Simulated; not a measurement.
The input:

```
crystal:
  lattice:
    - [1.6077489855, 0.9282343096, 5.69633]
    - [-1.6077489855, 0.9282343096, 5.69633]
    - [0.0, -1.8564686191, 5.69633]
  atoms:
    - { symbol: Sc, position: [0.5, 0.5, 0.5] }
    - { symbol: Cu, position: [0.0, 0.0, 0.0] }
    - { symbol: O, position: [0.1052, 0.1052, 0.1052] }
    - { symbol: O, position: [0.8948, 0.8948, 0.8948] }
kpoints:
  mp_grid: { grid: [12, 12, 12] }
  band_path:
    path:
      - [0.0, 0.0, 0.0]
      - [0.5, 0.5, 0.5]
      - [0.8156308704, 0.1843691296, 0.5]
      - [0.5, -0.1843691296, 0.1843691296]
      - [0.5, 0.0, 0.0]
      - [0.0, 0.0, 0.0]
      - [0.3421845648, -0.3421845648, 0.0]
      - [0.6578154352, 0.0, 0.3421845648]
      - [0.5, 0.0, 0.5]
    npoints: 8
scf:
  occupations: { method: fermi_dirac, width: 0.05 }
hamiltonian:
  xc: pbesol
  pseudopotentials: { kind: all_electron, datasets: crystal }
output:
  forces: true
  stress: true
  eigenvalues: true
  efg: { contact_densities: true }
```

Launched with:
```bash
dft run input.yaml --threads 1 --pin off --max-ram 4096MiB --backend cpu --events-out ev --progress --plain --runs-dir out
```

What does the calculation give for the electronic structure? The path is Γ–T–H2–H0–L–Γ–S0–S2–F.

The material is gapped. The gap along this path is 2.07 eV and direct: both edges lie at L. The top valence level at L is a single band, not degenerate (spin aside). The top valence band spans 0.9 eV and the lowest conduction band 1.3 eV. The direct gaps are 3.43 eV at Γ, 3.44 eV at T and 3.15 eV at S2.

The atoms aren't at rest in this cell (largest force 0.8 eV/Å), so the relaxed material can differ.

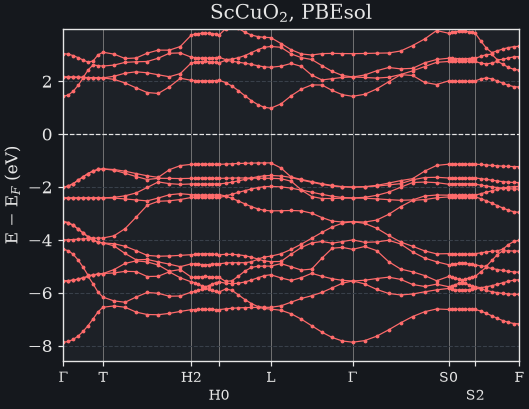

Band structure. Energies are counted from the Fermi level. The path runs straight from each named point to the next.

Timing: the run behind this (4 atoms in its input) needed 2 min of wall time on one thread of Arm Neoverse V1, with a peak memory of 1.8 GiB. The host was shared, and the program was a development build.
